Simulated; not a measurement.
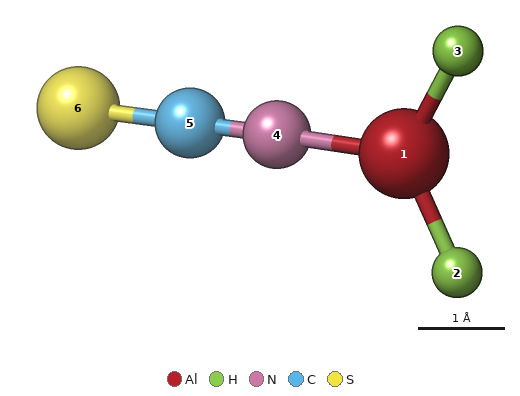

**Figure 1.** The starting structure (ball-and-stick view, seen at a tilt; atoms are numbered from 1 in the order of the input). Sticks mark near contacts. Bond lengths as drawn: Al–H 1.53 Å, Al–N 1.79 Å, C–N 1.20 Å and C–S 1.55 Å.

## Geometry relaxation, with input and output: CH$_{2}$AlNS

CH$_{2}$AlNS (AlH2(NCS)), computed with RKS r2SCAN-D4/def2-TZVP.

The geometry: GFN2-xTB start. Figures and captions count atoms from 1; the log counts them from 0 in places.

**The program's output**
```
Functional definition: r2SCAN
  name "r2SCAN"
  cite "Furness, Kaplan, Ning, Perdew & Sun, J. Phys. Chem. Lett. 11, 8208 (2020) doi:10.1021/acs.jpclett.0c02405"
  cite "Furness, Kaplan, Ning, Perdew & Sun, J. Phys. Chem. Lett. 11, 9248 (2020) doi:10.1021/acs.jpclett.0c03077"
  parent r2scan
  parameter k0 = 0.174
  parameter k1 = 0.065
  parameter a1 = 4.9479
  exchange = r2scan_x(k0 = k0, k1 = k1, a1 = a1)
  correlation = r2scan_c
these checks for a lower state are left out or cut short: stability, starts, cluster_reference, orbital_swaps, neighbouring_geometries, increment
943 factors; their error is unknown
mean field evaluation 1: about -19978.8485 eV, gradient 7.6e1 eV
mean field evaluation 2: about -19917.1779 eV, gradient 1.6e2 eV
mean field evaluation 4: about -19989.0781 eV, gradient 3.1e1 eV
mean field evaluation 8: about -19991.1701 eV, gradient 3.4e-2 eV
mean field evaluation 16: about -19991.1621 eV, gradient 5.8e-5 eV
mean field -19991.16213341 eV, -734.6616579065 hartree, gradient 7.5e-6 eV, S^2 0.000000; 0 other end points of the search recorded, 0 dependent functions left out
the calculation of the forces begins
reference -19991.16214666 eV, -734.6616583935 hartree; 22, 22 occupied and 126, 126 virtual orbitals, 943 factors
relax step   1: F+E_penalty+E_count = -19991.19209212 eV  Δ(F+E_penalty+E_count) = +0.000e0 eV  max|allowed force component| = 1.466e0 eV/Å  Δτ_max = 0.0000 Å  (16 SCF iters, accepted)
these checks for a lower state are left out or cut short: stability, starts, cluster_reference, orbital_swaps, neighbouring_geometries, increment
943 factors; their error is unknown
mean field -19991.20584073 eV, -734.6632641207 hartree, gradient 3.4e-6 eV, S^2 0.000000; 0 other end points of the search recorded, 0 dependent functions left out
the calculation of the forces begins
reference -19991.20585392 eV, -734.6632646054 hartree; 22, 22 occupied and 126, 126 virtual orbitals, 943 factors
relax step   2: F+E_penalty+E_count = -19991.23582545 eV  Δ(F+E_penalty+E_count) = -4.373e-2 eV  max|allowed force component| = 5.796e-1 eV/Å  Δτ_max = 0.0623 Å  (23 SCF iters, accepted)
these checks for a lower state are left out or cut short: stability, starts, cluster_reference, orbital_swaps, neighbouring_geometries, increment
943 factors; their error is unknown
mean field evaluation 32: about -19991.2100 eV, gradient 3.4e-6 eV
mean field -19991.21002981 eV, -734.6634180668 hartree, gradient 3.4e-6 eV, S^2 0.000000; 0 other end points of the search recorded, 0 dependent functions left out
the calculation of the forces begins
reference -19991.21004299 eV, -734.6634185511 hartree; 22, 22 occupied and 126, 126 virtual orbitals, 943 factors
relax step   3: F+E_penalty+E_count = -19991.24000340 eV  Δ(F+E_penalty+E_count) = -4.178e-3 eV  max|allowed force component| = 6.655e-2 eV/Å  Δτ_max = 0.0115 Å  (23 SCF iters, accepted)
these checks for a lower state are left out or cut short: stability, starts, cluster_reference, orbital_swaps, neighbouring_geometries, increment
943 factors; their error is unknown
mean field -19991.21009653 eV, -734.6634205184 hartree, gradient 3.4e-6 eV, S^2 0.000000; 0 other end points of the search recorded, 0 dependent functions left out
the calculation of the forces begins
reference -19991.21010971 eV, -734.6634210028 hartree; 22, 22 occupied and 126, 126 virtual orbitals, 943 factors
relax step   4: F+E_penalty+E_count = -19991.24006776 eV  Δ(F+E_penalty+E_count) = -6.436e-5 eV  max|allowed force component| = 1.299e-2 eV/Å  Δτ_max = 0.0032 Å  (24 SCF iters, accepted)
```

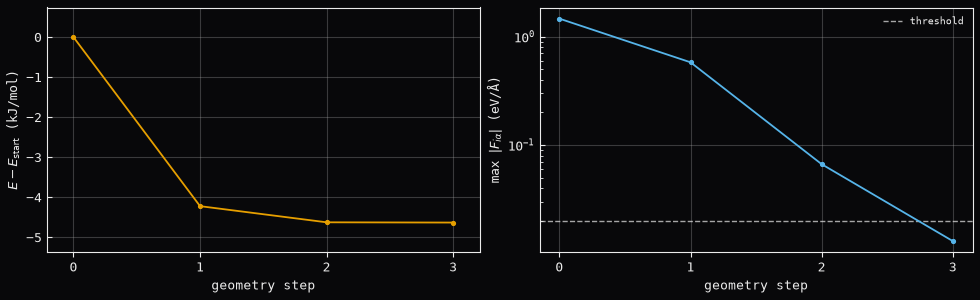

**Figure 2.** Progress of the relaxation, step by step (the first geometry is step 0 here and step 1 in the log).

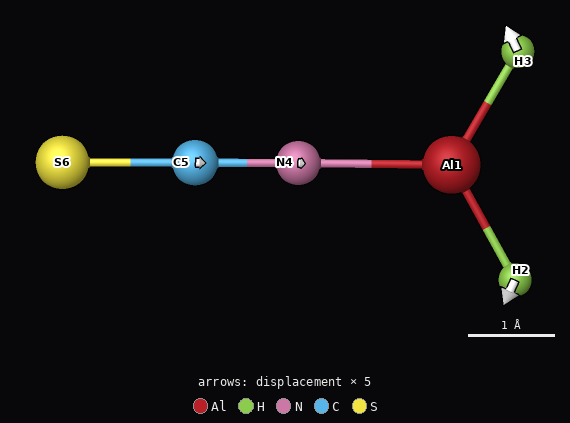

**Figure 3.** The starting structure with the displacements as white arrows, magnified 5 times (ball-and-stick view, seen at a tilt). The two geometries are laid on each other by the best rigid fit. Over 3 geometry steps the energy falls by 4.63 kJ/mol. The largest force component goes from 1.5 to 0.013 eV/Å. The atom that moves furthest after the best rigid fit is H3 (0.072 Å). Largest moves by element: H 0.072 Å, C 0.027 Å, N 0.019 Å, Al 0.010 Å, S 0.007 Å. Distances before and after: Al1–H2 1.535 → 1.573 Å, C5–S6 1.548 → 1.570 Å, Al1–N4 1.790 → 1.780 Å, N4–C5 1.205 → 1.196 Å. Among the angles that change: H2–Al1–H3 120.9° → 125.7°, H3–Al1–N4 119.6° → 117.1°, H2–Al1–N4 119.5° → 117.1°. (Atoms are counted from 1 in the order of the input.)

```
Total energy: -19991.24008094 eV, -734.6645224252 hartree
Atom 0 at     0.656011     1.135239     0.000540 Å, force    -0.000528     0.000240    -0.012455 eV/Å
Atom 1 at     2.226293     1.050767     0.046581 Å, force    -0.001037    -0.000063     0.002464 eV/Å
Atom 2 at    -0.192383     2.459476    -0.038310 Å, force     0.000090    -0.001032     0.002492 eV/Å
Atom 3 at    -0.239283    -0.403137    -0.016318 Å, force     0.001724     0.001745     0.012991 eV/Å
Atom 4 at    -0.834629    -1.440399    -0.003922 Å, force    -0.000670    -0.004626    -0.003426 eV/Å
Atom 5 at    -1.615999    -2.801947     0.011430 Å, force     0.000421     0.003736    -0.002067 eV/Å
Dipole moment:     0.202262     0.349564     0.002358 e Å
Checks for a lower state left out: stability, starts, cluster_reference, orbital_swaps, neighbouring_geometries, increment
```

**Trajectory as extended XYZ (Å, eV, eV/Å), 4 frames, from step=1 to step=4**
```
6
Properties=species:S:1:pos:R:3:forces:R:3 step=1 energy=-19991.19209
Al    0.6512    1.1280   -0.0045   -0.3133  -0.5441   0.0061
H     2.1847    1.1083    0.0484    0.6028  -0.1638   0.0137
H    -0.1205    2.4539   -0.0326   -0.4419   0.4440  -0.0230
N    -0.2493   -0.4189   -0.0215   -0.1855  -0.3207   0.0166
C    -0.8484   -1.4638   -0.0053    0.8459   1.4656  -0.0230
S    -1.6177   -2.8074    0.0155   -0.5081  -0.8810   0.0096
6
Properties=species:S:1:pos:R:3:forces:R:3 step=2 energy=-19991.23582
Al    0.6555    1.1349    0.0008   -0.0834  -0.1437  -0.0160
H     2.2189    1.0570    0.0469    0.1025  -0.0205   0.0062
H    -0.1825    2.4573   -0.0374   -0.0693   0.0782   0.0002
N    -0.2417   -0.4063   -0.0186   -0.0142  -0.0233   0.0149
C    -0.8378   -1.4454   -0.0048    0.3369   0.5796  -0.0075
S    -1.6125   -2.7975    0.0131   -0.2725  -0.4703   0.0022
6
Properties=species:S:1:pos:R:3:forces:R:3 step=3 energy=-19991.24000
Al    0.6564    1.1357   -0.0026   -0.0072  -0.0098   0.0055
H     2.2266    1.0492    0.0486   -0.0045   0.0043  -0.0043
H    -0.1937    2.4593   -0.0363    0.0059  -0.0021  -0.0040
N    -0.2393   -0.4028   -0.0185   -0.0069  -0.0127   0.0096
C    -0.8347   -1.4404   -0.0044    0.0413   0.0666  -0.0053
S    -1.6152   -2.8010    0.0132   -0.0287  -0.0462  -0.0014
6
Properties=species:S:1:pos:R:3:forces:R:3 step=4 energy=-19991.24007
Al    0.6560    1.1352    0.0005   -0.0005   0.0002  -0.0125
H     2.2263    1.0508    0.0466   -0.0010  -0.0001   0.0025
H    -0.1924    2.4595   -0.0383    0.0001  -0.0010   0.0025
N    -0.2393   -0.4031   -0.0163    0.0017   0.0017   0.0130
C    -0.8346   -1.4404   -0.0039   -0.0007  -0.0046  -0.0034
S    -1.6160   -2.8019    0.0114    0.0004   0.0037  -0.0021
```

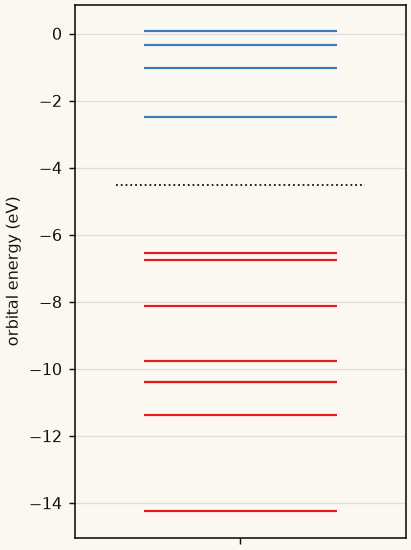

**Figure 4.** Orbital energies near the frontier; the dotted line parts filled from empty levels, and levels within 0.02 eV of each other stand side by side. Highest filled −6.54 eV, lowest empty −2.48 eV, 4.06 eV apart.

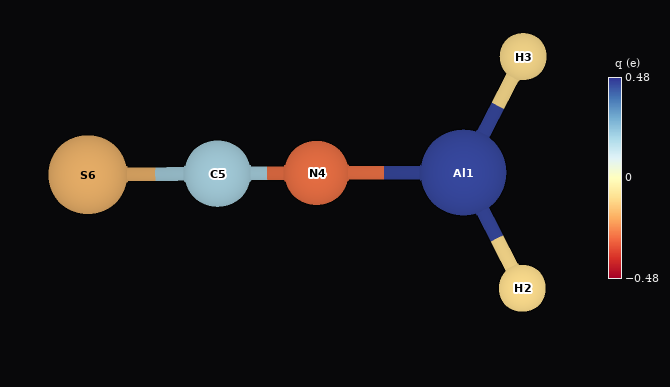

**Figure 5.** Mulliken charges, as the colour of each atom (ball-and-stick view, seen on its broad side; atoms are numbered from 1 in the order of the input; Mulliken charges depend strongly on the basis). By element: Al +0.45, H −0.10, N −0.28, C +0.18 and S −0.16 e.

The run was set up as follows.

**Input file**
```yaml
crystal:
  periodic: [false, false, false]
  atoms:
    - {symbol: Al, position_ang: [0.651170, 1.127960, -0.004460]}
    - {symbol: H, position_ang: [2.184710, 1.108260, 0.048360]}
    - {symbol: H, position_ang: [-0.120470, 2.453950, -0.032570]}
    - {symbol: N, position_ang: [-0.249290, -0.418940, -0.021470]}
    - {symbol: C, position_ang: [-0.848420, -1.463820, -0.005350]}
    - {symbol: S, position_ang: [-1.617690, -2.807410, 0.015490]}
basis:
  gaussian: {orbitals: def2-TZVP}
hamiltonian: {xc: r2scan, dispersion: d4}
scf: {lower_state_search: "off"}
output: {orbitals: {seedname: orbitals}}
relax: {f_tol: 0.02, max_steps: 100}
```

Launch command:
```bash
dft run in.yaml --threads 4 --pin off --events-out ev --progress --plain --max-ram 3916MiB
```

**Results in brief**

- outcome: converged
- total energy: −19991.2401 eV
- mean-field energy: −19991.2101 eV
- dispersion energy: −0.0300 eV
- HOMO: −6.54 eV
- LUMO: −2.48 eV
- largest force (length of the vector) at the end: 0.013 eV/Å
- dipole moment: 1.94 D
- hardware: 4 threads of Arm Neoverse V1, 95 GiB of memory available, shared host
- wall time: 6.5 s (CPU time 22 s)
- peak memory: 0.18 GiB
